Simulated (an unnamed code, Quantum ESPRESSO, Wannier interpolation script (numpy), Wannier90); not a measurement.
# FeCo: anomalous Hall and Nernst conductivities from Wannier functions, part 2 of 2

Wanted: a Wannier model of FeCo with spin–orbit coupling, checked against the run, and its Hall response.

unnamed code; PBE, plane waves, spinors with spin–orbit coupling; Wannier interpolation.

So far. Step 2 (Self-consistent run): The run ends ferromagnetic, in the typed pattern.

## (4) Sums over the zone

Level of this step: Wannier interpolation of PBE plane-wave DFT on spinors with spin-orbit coupling, norm-conserving fully relativistic potentials; rigid bands, intrinsic parts; majority spin along the axis (Wannier interpolation script (numpy)).

The Berry curvature peaks sharply where spin–orbit coupling splits states near the Fermi energy, so the sum is repeated on finer meshes, and a temperature smooths the occupation step.

A script picks the subspace from the projections, lowers the spread by a short descent, and takes spin and orbital operators from the orthonormalised projections. Pairs of states closer than 0.02 eV are damped in the spin and orbital sums (the key broadening serves the optics alone). Meshes are rounded to multiples of the Wannier mesh, and the results are averaged over the point group, which imposes its zeros and equalities. The tops of the windows are set anew from the energies on the Wannier mesh. Vectors are given as (σ_yz, σ_zx, σ_xy). The axis is that of the majority spin, which the programs print as a positive magnetization (up less down electrons); the magnetic moment of electrons points against their spin, so papers that count along it give the other sign.

berry.in

```
seed = w
model = projections
fermi_energy = 18.41392
temperature = 300
threads = 4
electrons = 17
moments = 1.586 1.586 1.586  1.032 1.032 1.032
meshes = 25 25 25  60 60 60  90 90 90
reduce_mesh = true
outer_window = 9.17 66.16
frozen_window = 9.17 21.41
subspace_iterations = 15
spread_steps = 150
start = atomic
broadening = 0.05
plane = -0.5 -0.5 -0.0  1 0 0  0 1 0
plane_points = 61
node_window = 0.2
node_mesh = 14
tight_binding_limit = true
bands_file = bands.tsv
path = 0 0 0  0 0.5 0  0.5 0.5 0  0 0 0  0.5 0.5 0.5  0 0.5 0
check_window = 1.5
```

Launch:

```
python berry.py berry.in
```

Log:

```text
Wannier interpolation of Berry-phase quantities

 bands 88, functions 36, k-points 125 (5 5 5), neighbours 6
 states in the outer window: 64 to 71; frozen: 20 to 24
 subspace: Omega_I = 20.1129 A^2 after 15 iterations; least singular value of the projections 7.36e-02; spread descent 46 steps; share on the trial orbitals 0.9892
 total spread 32.7271 A^2
   n      centre (A)                     spread (A^2)
   1    1.4285    1.4285    1.4285     1.3157
   2    1.4285    1.4285    1.4285     1.3165
   3    1.4285    1.4285    1.4285     1.5025
   4    1.4285    1.4285    1.4285     1.5372
   5    1.4285    1.4285    1.4285     1.5025
   6    1.4285    1.4285    1.4285     1.5373
[...]
sums are averaged over 12 operations of the point group (6 with time reversal)
 Fermi level of the model for 17 electrons at 300 K: 18.4196 eV (+6 meV from the typed one)

 bands on the path within 1.5 eV of the Fermi level: miss against the run's own, r.m.s. 5.4 meV, largest 37 meV (1188 levels)
 model ready after 21 s

 anomalous Hall conductivity at the Fermi level (S/cm)
   mesh            T = 0: yz          zx          xy    |  T: yz          zx          xy       seconds   points summed
   25   25   25       -164.2      -164.2      -164.2  |      -156.8      -156.8      -156.8      10.3     15625
   60   60   60       -148.8      -148.8      -148.8  |      -141.1      -141.1      -141.1      15.7     23625
   90   90   90       -144.7      -144.7      -144.7  |      -141.5      -141.5      -141.5      46.8     72500
 mesh 25 25 25: spin Hall z:xy x:yz y:zx     457.1     457.1     457.1; orbital    2078.0    2078.0    2078.0; Nernst  -0.119  -0.119  -0.119
 mesh 60 60 60: spin Hall z:xy x:yz y:zx     390.3     390.3     390.3; orbital    2082.1    2082.1    2082.1; Nernst  -0.043  -0.043  -0.043
 mesh 90 90 90: spin Hall z:xy x:yz y:zx     424.5     424.5     424.5; orbital    2071.1    2071.1    2071.1; Nernst  -0.006  -0.006  -0.006
 without the off-diagonal position elements, mesh 60 60 60, at T:      -138.8      -138.8      -138.8
 largest part removed by the averaging on the shifted mesh 25 25 25 (noise of model and mesh): ahc 12, shc 89, ohc 53

 at the Fermi level, T = 300 K: states below 17.000, density of states 1.273 /eV a cell
 anomalous Nernst conductivity yz zx xy (A/(m K)):    -0.006    -0.006    -0.006
 plasma energies xx yy zz (eV):    6.286    6.286    6.286
 spin moment of the model (muB):    2.670    2.670    2.670
 orbital moment about the atoms (muB):   0.0812   0.0812   0.0812
 spin Hall conductivity ((hbar/e) S/cm); rows current, columns field
   x         0.0     -190.3      190.3
           230.6       29.7      424.5
          -230.6     -424.5      -29.7
   y       -29.7     -230.6     -424.5
           190.3        0.0     -190.3
           424.5      230.6       29.7
   z        29.7      424.5      230.6
          -424.5      -29.7     -230.6
          -190.3      190.3        0.0
 orbital (atom-centred) Hall conductivity ((hbar/e) S/cm); rows current, columns field
   x         0.0       -4.6        4.6
            -3.9        0.2     2071.1
             3.9    -2071.1       -0.2
   y        -0.2        3.9    -2071.1
             4.6        0.0       -4.6
          2071.1       -3.9        0.2
   z         0.2     2071.1       -3.9
         -2071.1       -0.2        3.9
            -4.6        4.6        0.0
[...]
curvature map on 61 x 61 points: largest |Omega| x y z (A^2)       47.9       47.9        6.0

 touching points of neighbouring bands within 0.2 eV: 12 found (5 s; the search isn't exhaustive)
    k (fractional)              lower band  E-EF (eV)  Chern number
  -0.3094  -0.1039   0.0000       19       0.195 line or unresolved
  -0.1039  -0.3094   0.0000       19       0.195 line or unresolved
   0.0000  -0.3094  -0.1039       19       0.195 line or unresolved
  -0.3094   0.0000  -0.1039       19       0.195 line or unresolved
   0.0000  -0.1039  -0.3094       19       0.195 line or unresolved
  -0.1039   0.0000  -0.3094       19       0.195 line or unresolved
   0.0624   0.0624   0.3582       19       0.107 line or unresolved
   0.0624   0.3582   0.0624       19       0.107 line or unresolved
   0.3582   0.0624   0.0624       19       0.107 line or unresolved
  -0.0092   0.0097   0.4434       20      -0.182       +1
   0.4434  -0.0092   0.0097       20      -0.182       +1
  -0.0092   0.4434   0.0097       20      -0.182       +1

 done after 115 s
```

Run time: 1.9 min. Hardware: 4 threads of Arm Neoverse V2, shared host; peak memory 0.58 GiB; 6.4 min of CPU time.

The model follows the run's bands within 1.5 eV of the Fermi energy to 5.4 meV r.m.s. and 37 meV at worst, inside the 50 and 400 meV that were set as limits.

Wannier model against the run's bands. Electronic bands along the path, in eV, zero at the Fermi level of the self-consistent run; # counts the bands kept:

```csv
point,#14,#15,#16,#17,#18,#19,#20,#21
Γ,-1.13,-1.10,-1.06,-1.02,0.82,0.82,1.52,1.55
X,-1.18,-1.12,-1.12,-0.99,-0.86,-0.38,-0.28,-0.25
M,-0.82,-0.29,-0.29,-0.29,-0.28,0.51,0.56,0.84
Γ,-1.13,-1.10,-1.06,-1.02,0.82,0.82,1.52,1.55
R,-2.02,-1.99,-1.99,0.59,0.59,1.56,1.56,8.07
X,-1.18,-1.12,-1.12,-0.99,-0.86,-0.38,-0.28,-0.25
```

The same for DFT:

```csv
point,#14,#15,#16,#17,#18,#19,#20,#21
Γ,-1.13,-1.10,-1.06,-1.02,0.82,0.82,1.52,1.55
X,-1.19,-1.12,-1.12,-1.00,-0.87,-0.38,-0.28,-0.25
M,-0.82,-0.31,-0.31,-0.29,-0.29,0.51,0.57,0.83
Γ,-1.13,-1.10,-1.06,-1.02,0.82,0.82,1.52,1.55
R,-2.01,-1.97,-1.97,0.61,0.61,1.58,1.58,7.38
X,-1.19,-1.12,-1.12,-1.00,-0.87,-0.38,-0.28,-0.25
```

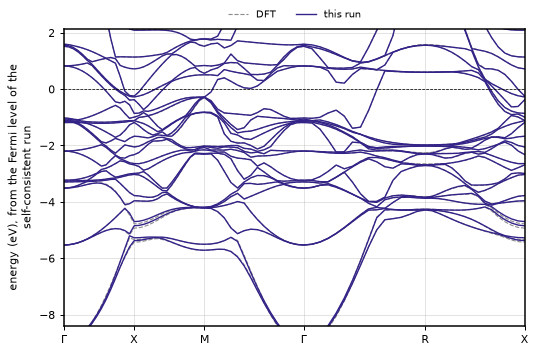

Electronic bands along the path; dashed: DFT.

On the meshes from coarse to fine the Hall conductivity along the spin axis at 300 K reads -272, -244 and -245 S/cm. The last step changes it by under 1 %.

T = 300 K, mesh [90, 90, 90]. Anomalous Hall conductivity, yz = zx = xy against shift of the Fermi energy, zero at the neutral filling:

```csv
shift of the Fermi energy (eV),"anomalous Hall conductivity, yz = zx = xy (S/cm)"
-1.50,472
-1.25,-291
-1.00,-322
-0.75,-227
-0.50,-74.1
-0.25,-116
0.00,-141
0.25,57.7
0.50,-486
0.75,90.5
1.00,-52.8
1.25,-69.8
1.50,29.5
```

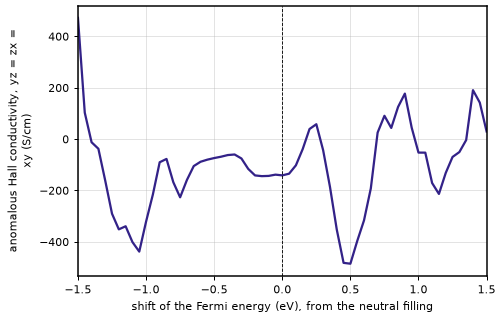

Anomalous Hall conductivity, yz = zx = xy against shift of the Fermi energy.

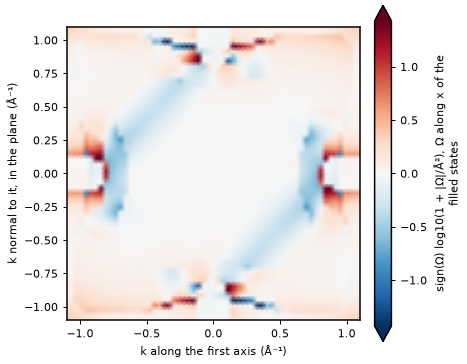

Sign(Ω) log10(1 + |Ω|/Å²), Ω along x of the filled states over k along [1.0, 0.0, 0.0] and k along [0.0, 1.0, 0.0].

Touching points found near the Fermi energy:

```csv
k1,k2,k3,lower band of the model,E - EF (eV),Chern number (0: line or unresolved)
-0.3094,-0.1039,0,19,0.195,0
-0.1039,-0.3094,0,19,0.195,0
0,-0.3094,-0.1039,19,0.195,0
-0.3094,0,-0.1039,19,0.195,0
0,-0.1039,-0.3094,19,0.195,0
-0.1039,0,-0.3094,19,0.195,0
0.0624,0.0624,0.3582,19,0.107,0
0.0624,0.3582,0.0624,19,0.107,0
0.3582,0.0624,0.0624,19,0.107,0
-0.0092,0.0097,0.4434,20,-0.182,1
0.4434,-0.0092,0.0097,20,-0.182,1
-0.0092,0.4434,0.0097,20,-0.182,1
```

## (5) The same on the program's own minimised functions

The Hall conductivity doesn't hang on the choice of functions if both span the same states, so a second set is a check.

berry.in

```
seed = w
model = tb_file
fermi_energy = 18.41392
temperature = 300
threads = 4
electrons = 17
moments = 1.586 1.586 1.586  1.032 1.032 1.032
meshes = 25 25 25  60 60 60
all_quantities = false
reduce_mesh = true
bands_file = bands.tsv
path = 0 0 0  0 0.5 0  0.5 0.5 0  0 0 0  0.5 0.5 0.5  0 0.5 0
check_window = 1.5
```

Launch:

```
python berry.py berry.in
```

Log:

```text
Wannier interpolation of Berry-phase quantities

 model read from w_tb: 36 functions, 307 lattice vectors, mesh 5 5 5
 total spread 24.8022 A^2
   n      centre (A)                     spread (A^2)
   1    0.8362    1.4285    1.4285     0.8086
   2    0.8031    1.4285    1.4285     0.8369
   3    1.4285    1.4285    2.0208     0.8086
   4    1.4285    1.4285    1.4285     0.4893
   5    2.0208    1.4285    1.4285     0.8086
   6    2.0539    1.4285    1.4285     0.8369
[...]
sums are averaged over 12 operations of the point group (6 with time reversal)
 Fermi level of the model for 17 electrons at 300 K: 18.4187 eV (+5 meV from the typed one)

 bands on the path within 1.5 eV of the Fermi level: miss against the run's own, r.m.s. 8.2 meV, largest 51 meV (1189 levels)
 model ready after 2 s

 anomalous Hall conductivity at the Fermi level (S/cm)
   mesh            T = 0: yz          zx          xy    |  T: yz          zx          xy       seconds   points summed
   25   25   25       -149.5      -149.5      -149.5  |      -160.0      -160.0      -160.0       4.0     15625
   60   60   60       -153.6      -153.6      -153.6  |      -140.3      -140.3      -140.3       5.9     23625
 largest part removed by the averaging on the shifted mesh 25 25 25 (noise of model and mesh): ahc 18

 at the Fermi level, T = 300 K: states below 17.000, density of states 1.267 /eV a cell
 anomalous Nernst conductivity yz zx xy (A/(m K)):     0.083     0.083     0.083

[...]
done after 12 s
```

Run time: 13 s. Hardware: 4 threads; peak memory 0.41 GiB; 43 s of CPU time.

This step gave:

```yaml
miss_along_the_path_near_the_fermi_energy_r_m_s: 0.008198 eV
total_spread: 24.80 Å²
```

On the same mesh the Hall value goes from -244 to -243 S/cm, a change of 0.52 %, so on this mesh it hardly hangs on this choice. The Nernst value goes from -0.074 to 0.14 A/(m K).

## (6) Size in conductance quanta

The volume an atom is 11.66 Å³, and its cube root, d = 2.27 Å, serves as a length scale. One conductance quantum over that length gives (e²/h)/d = 3.874×10⁻⁵ S / 2.27×10⁻⁸ cm = 1707 S/cm. The computed -245 S/cm is -0.14 of that. For a sample with a resistivity of 50 μΩ cm (σ = 2×10⁴ S/cm, a value assumed for the example) the Hall angle would be -245/20000 = -1.2 %.

## (7) What came out

| Quantity | Value |
| --- | --- |
| state | ferromagnetic |
| anomalous Hall conductivity at 300 K (yz, zx, xy) | -141, -141, -141 S/cm |
| anomalous Nernst conductivity at 300 K | -0.01, -0.01, -0.01 A/(m K), in doubt |
| Wannier functions | 36, miss along the path 5.4 meV r.m.s. near the Fermi energy |

At 300 K the intrinsic Hall conductivity along the spin axis is -245 S/cm. Two sets of Wannier functions give Hall values 0.52 % apart on the same mesh. In doubt: the Nernst value (on a common mesh another Wannier model of this state gives 0.0827 against -0.043 for one component). A shift of the Fermi energy by ±0.1 eV moves the largest component between -144 and -102 S/cm. Leaving out the off-diagonal position elements (the tight-binding limit) moves the Hall vector by 1.6 %. The curvature on the map reaches about 48 Å². The search found 3 touching points with a Chern number within 0.2 eV of the Fermi energy; their charges sum to +3, so the list is not whole. The program's own scan, at 0 K and at its own Fermi energy (-8 meV from the script's), gives (-135, -144, -118) S/cm (its stated error, up to 20, counts the sum alone), 28 S/cm from the script's 0 K value on the finest mesh. The script's fixed mesh converges poorly at 0 K, and the two use different Wannier functions. No headline spin Hall value is taken, since the listed components don't have their spin along these moments. Only the intrinsic part is computed; wherever there are carriers, scattering adds side-jump and skew parts of either sign. The typed magnetic state was kept; it was not shown to be the lowest, and a real sample may order otherwise.

[Logs and program files are shortened in this print: banners, set-up blocks, solver, clock and traceback lines can be left out without a mark of their own.]

[Logs are printed without paths, hosts, clocks, repeated set-up lines and the standing remarks that a program may print on its own settings, such as how far it seeks lower states.]

[Hosts, paths, dates, database ids (printed as entryN), source tags and the programs' standing remarks are cut or masked in the printed files.]

[Where a cell is said to come from a database of computed structures, the database is the Materials Project.]

[Lattice constants of own cells that a recipe calls measured were typed without a cited source.]

[This study's Quantum ESPRESSO runs used version 7.5.]
